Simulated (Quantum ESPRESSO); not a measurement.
# Collinear magnetic orders of FeGe with Quantum ESPRESSO, part 2 of 2

Wanted: the moments of FeGe and the energy of each order that was tried.

Quantum ESPRESSO 7.5; PBE; plane waves with GBRV 1.5 PBE potentials, no spin-orbit coupling.

So far, absolute magnetization (μB): step 2 (start 1: ferro +++) 5.13.

### Step 4. Run 3 (antiferro q=(0,1/2,0) +−+−+−)

This order needs a doubled cell of 12 atoms.

Input file pw.in:

```
&CONTROL
  calculation = 'scf'
  prefix = 'pwscf'
  outdir = './tmp'
  pseudo_dir = './pseudo'
  disk_io = 'nowf'
/
&SYSTEM
  ibrav = 0
  celldm(1) = 8
  nat = 12
  ntyp = 3
  ecutwfc = 40
  ecutrho = 280
  nbnd = 110
  occupations = 'smearing'
  smearing = 'fd'
  degauss = 0.00367493
  nspin = 2
  starting_magnetization(1) = 0.175
  starting_magnetization(2) = -0.175
  starting_magnetization(3) = 0
/
&ELECTRONS
  conv_thr = 2.4d-08
  electron_maxstep = 150
  mixing_beta = 0.3
/
ATOMIC_SPECIES
Fe1    55.8450 fe_pbe_v1.5.uspp.F.UPF
Fe2    55.8450 fe_pbe_v1.5.uspp.F.UPF
Ge     72.6300 ge_pbe_v1.4.uspp.F.UPF
CELL_PARAMETERS alat
   1.1805124618065    0.0000000000000    0.0000000000000
  -1.1805124618065    2.0447075628099    0.0000000000000
   0.0000000000000    0.0000000000000    0.9722077182275
ATOMIC_POSITIONS crystal
Fe1     0.5000000000    0.0000000000    0.0000000000
Fe2     0.5000000000    0.5000000000    0.0000000000
Fe1     0.5000000000    0.2500000000    0.0000000000
Fe2     0.5000000000    0.7500000000    0.0000000000
Fe1     0.0000000000    0.2500000000    0.0000000000
Fe2     0.0000000000    0.7500000000    0.0000000000
Ge      0.0000000000    0.0000000000    0.0000000000
Ge      0.0000000000    0.5000000000    0.0000000000
Ge      0.3333333300    0.3333333350    0.5000000000
Ge      0.3333333300    0.8333333350    0.5000000000
Ge      0.6666666700    0.1666666650    0.5000000000
Ge      0.6666666700    0.6666666650    0.5000000000
K_POINTS automatic
8 4 8 0 0 0
```

Launch:

```bash
$ OMP_NUM_THREADS=1 mpirun -n 4 pw.x -nk 4 -in pw.in > pw.out
```

Output:

```text
     [... lines left out ...]
Program PWSCF v.7.5 starts
     [... lines left out ...]
     number of atoms/cell      =           12
     [... lines left out ...]
     number of electrons       =       180.00
     number of Kohn-Sham states=          110
     kinetic-energy cutoff     =      40.0000  Ry
     charge density cutoff     =     280.0000  Ry
     scf convergence threshold =      2.4E-08
     [... lines left out ...]
      4 Sym. Ops. (no inversion) found
     [... lines left out ...]
     number of k points=    65  Fermi-Dirac smearing, width (Ry)=  0.0037
     [... lines left out ...]
     iteration # 26     ecut=    40.00 Ry     beta= 0.30
     [... lines left out ...]
     Magnetic moment per site  (integrated on atomic sphere of radius R)
     atom   1 (R=0.243)  charge= 14.5665  magn=  1.6253
     atom   2 (R=0.243)  charge= 14.5666  magn= -1.6253
     atom   3 (R=0.243)  charge= 14.5659  magn=  1.6055
     atom   4 (R=0.243)  charge= 14.5659  magn= -1.6055
     atom   5 (R=0.243)  charge= 14.5659  magn=  1.6055
     atom   6 (R=0.243)  charge= 14.5659  magn= -1.6055
     atom   7 (R=0.243)  charge= 11.8867  magn= -0.0296
     atom   8 (R=0.243)  charge= 11.8867  magn=  0.0296
     atom   9 (R=0.243)  charge= 11.9104  magn= -0.0191
     atom  10 (R=0.243)  charge= 11.9104  magn=  0.0191
     atom  11 (R=0.243)  charge= 11.9011  magn= -0.0383
     atom  12 (R=0.243)  charge= 11.9011  magn=  0.0383
     [... lines left out ...]
     the Fermi energy is    14.0916 ev
!    total energy              =   -2784.04516043 Ry
     estimated scf accuracy    <          8.1E-09 Ry
     smearing contrib. (-TS)   =      -0.00793945 Ry
     [... lines left out ...]
     total magnetization       =    -0.00 Bohr mag/cell
     absolute magnetization    =    10.57 Bohr mag/cell
     convergence has been achieved in  26 iterations
```

Wall time 16 min (4 MPI ranks of Intel Xeon 6975P-C (Granite Rapids), shared host); peak memory 2 GiB.

Spin moment in the atom's sphere by atom:

```
atom  spin moment in the atom's sphere (μB)
 Fe1                                   1.63
 Fe2                                  -1.63
 Fe3                                   1.61
 Fe4                                  -1.61
 Fe5                                   1.61
 Fe6                                  -1.61
 Ge7                                  -0.03
 Ge8                                   0.03
 Ge9                                  -0.02
Ge10                                   0.02
Ge11                                  -0.04
Ge12                                   0.04
```

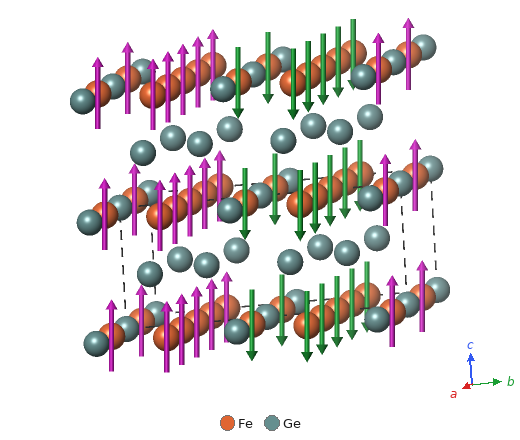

Spin moment in the atom's sphere as arrows, the longest 1.63 μB. Up and down stand for the sign. Arrows give size and sign along the axis of quantisation, drawn up and down the page. The two directions have two colours. 2×1×2 cells are drawn. Some periodic images of atoms are drawn too.

Read from the output:

```yaml
smearing_term_ts: 0.1080 eV
magnetization: 0 μB
absolute_magnetization: 10.57 μB
final_state: antiferromagnetic
```

### Step 5. Run 4 (antiferro q=(0,1/2,1/2) +−+−+−)

The cell is doubled to 12 atoms to hold this order.

Edit pw.in of step 4 so:

```diff
@@ -35,3 +35,3 @@
   -1.1805124618065    2.0447075628099    0.0000000000000
-   0.0000000000000    0.0000000000000    0.9722077182275
+  -0.5902562309033    1.0223537814049    0.9722077182275
 ATOMIC_POSITIONS crystal
@@ -45,6 +45,6 @@
 Ge      0.0000000000    0.5000000000    0.0000000000
-Ge      0.3333333300    0.3333333350    0.5000000000
-Ge      0.3333333300    0.8333333350    0.5000000000
-Ge      0.6666666700    0.1666666650    0.5000000000
-Ge      0.6666666700    0.6666666650    0.5000000000
+Ge      0.3333333300    0.0833333350    0.5000000000
+Ge      0.3333333300    0.5833333350    0.5000000000
+Ge      0.6666666700    0.9166666650    0.5000000000
+Ge      0.6666666700    0.4166666650    0.5000000000
 K_POINTS automatic
```

Output:

```text
     [... lines left out ...]
Program PWSCF v.7.5 starts
     [... lines left out ...]
     number of atoms/cell      =           12
     [... lines left out ...]
     number of electrons       =       180.00
     number of Kohn-Sham states=          110
     kinetic-energy cutoff     =      40.0000  Ry
     charge density cutoff     =     280.0000  Ry
     scf convergence threshold =      2.4E-08
     [... lines left out ...]
      4 Sym. Ops. (no inversion) found
     [... lines left out ...]
     number of k points=    55  Fermi-Dirac smearing, width (Ry)=  0.0037
     [... lines left out ...]
     iteration # 25     ecut=    40.00 Ry     beta= 0.30
     [... lines left out ...]
     Magnetic moment per site  (integrated on atomic sphere of radius R)
     atom   1 (R=0.243)  charge= 14.5600  magn=  1.7969
     atom   2 (R=0.243)  charge= 14.5601  magn= -1.7969
     atom   3 (R=0.243)  charge= 14.5638  magn=  1.7044
     atom   4 (R=0.243)  charge= 14.5638  magn= -1.7044
     atom   5 (R=0.243)  charge= 14.5638  magn=  1.7044
     atom   6 (R=0.243)  charge= 14.5639  magn= -1.7044
     atom   7 (R=0.243)  charge= 11.8878  magn= -0.0240
     atom   8 (R=0.243)  charge= 11.8878  magn=  0.0240
     atom   9 (R=0.243)  charge= 11.9155  magn=  0.0000
     atom  10 (R=0.243)  charge= 11.9155  magn= -0.0000
     atom  11 (R=0.243)  charge= 11.9020  magn=  0.0000
     atom  12 (R=0.243)  charge= 11.9020  magn= -0.0000
     [... lines left out ...]
     the Fermi energy is    14.1241 ev
!    total energy              =   -2784.05233893 Ry
     estimated scf accuracy    <          6.2E-09 Ry
     smearing contrib. (-TS)   =      -0.00746226 Ry
     [... lines left out ...]
     total magnetization       =     0.00 Bohr mag/cell
     absolute magnetization    =    11.32 Bohr mag/cell
     convergence has been achieved in  25 iterations
```

Elapsed: 18 min, on 4 MPI ranks; peak memory 1.9 GiB.

Numbers from this step:

| Item | Value |
| --- | --- |
| smearing term TS | 0.1015 eV |
| magnetization | 0 μB |
| absolute magnetization | 11.32 μB |
| final state | antiferromagnetic |
| largest moment | 1.797 μB |

### Step 6. Run 5, typed as no spin polarisation

Input file pw.in:

```
&CONTROL
  calculation = 'scf'
  prefix = 'pwscf'
  outdir = './tmp'
  pseudo_dir = './pseudo'
  disk_io = 'nowf'
/
&SYSTEM
  ibrav = 0
  celldm(1) = 8
  nat = 6
  ntyp = 2
  ecutwfc = 40
  ecutrho = 280
  nbnd = 57
  occupations = 'smearing'
  smearing = 'fd'
  degauss = 0.00367493
/
&ELECTRONS
  conv_thr = 1.2d-08
  electron_maxstep = 150
  mixing_beta = 0.3
/
ATOMIC_SPECIES
Fe     55.8450 fe_pbe_v1.5.uspp.F.UPF
Ge     72.6300 ge_pbe_v1.4.uspp.F.UPF
CELL_PARAMETERS alat
   1.1805124618065    0.0000000000000    0.0000000000000
  -0.5902562309033    1.0223537814049    0.0000000000000
   0.0000000000000    0.0000000000000    0.9722077182275
ATOMIC_POSITIONS crystal
Fe      0.5000000000    0.0000000000    0.0000000000
Fe      0.5000000000    0.5000000000    0.0000000000
Fe      0.0000000000    0.5000000000    0.0000000000
Ge      0.0000000000    0.0000000000    0.0000000000
Ge      0.3333333300    0.6666666700    0.5000000000
Ge      0.6666666700    0.3333333300    0.5000000000
K_POINTS automatic
8 8 8 0 0 0
```

Output:

```text
     [... lines left out ...]
Program PWSCF v.7.5 starts
     [... lines left out ...]
     number of atoms/cell      =            6
     [... lines left out ...]
     number of electrons       =        90.00
     number of Kohn-Sham states=           57
     kinetic-energy cutoff     =      40.0000  Ry
     charge density cutoff     =     280.0000  Ry
     scf convergence threshold =      1.2E-08
     [... lines left out ...]
     24 Sym. Ops., with inversion, found
     [... lines left out ...]
     number of k points=    50  Fermi-Dirac smearing, width (Ry)=  0.0037
     [... lines left out ...]
     iteration # 12     ecut=    40.00 Ry     beta= 0.30
     [... lines left out ...]
     the Fermi energy is    13.8498 ev
!    total energy              =   -1391.98112268 Ry
     estimated scf accuracy    <          2.9E-09 Ry
     smearing contrib. (-TS)   =      -0.00939624 Ry
     [... lines left out ...]
     convergence has been achieved in  12 iterations
```

It took 41 s on 4 MPI ranks; peak memory 0.55 GiB.

This step gave:

```
smearing term TS : 0.1278 eV
final state      : non-magnetic (no spin polarisation)
```

### Step 7. Ranking

An order is kept where moments of 0.15 μB or more survive with the typed signs; meshes match where a doubled cell samples the same k points as the first cell.

Orders:

```
                         start        final state  typed order kept  energy over the lowest (meV a seeded atom)  largest site moment (μB)  net moment (μB a cell of the first run)  mesh matched  CPU time (s)
                     ferro +++      ferromagnetic               yes                                           0                     1.554                                    4.333           yes         419.5
antiferro q=(0,1/2,1/2) +-+--+  antiferromagnetic               yes                                       112.6                     1.801                                  5.94e-4           yes          3828
  antiferro q=(0,1/2,0) +-+-+-  antiferromagnetic               yes                                       68.17                     1.625                                        0           yes          3920
antiferro q=(0,1/2,1/2) +-+-+-  antiferromagnetic               yes                                       51.89                     1.797                                        0           yes          4398
          no spin polarisation       non-magnetic                 -                                       256.2                         0                                        0           yes           162
```

### Step 8. Summary of results

```
lowest state found      : ferromagnetic (from ferro +++)
largest site moment     : 1.55 μB
next state with moments : antiferromagnetic, 51.9 meV a seeded atom higher
state without moments   : 256 meV a seeded atom higher
```

**Reading.** Only these 5 starts were compared; other wavevectors, canted and longer-period orders were not.

[Logs and program files are shortened in this print: banners, set-up blocks, solver, clock and traceback lines can be left out without a mark of their own.]

[Logs are printed without paths, hosts, clocks, repeated set-up lines and the standing remarks that a program may print on its own settings, such as how far it seeks lower states.]

[Hosts, paths, dates, database ids (printed as entryN), source tags and the programs' standing remarks are cut or masked in the printed files.]

[Where a cell is said to come from a database of computed structures, the database is the Materials Project.]
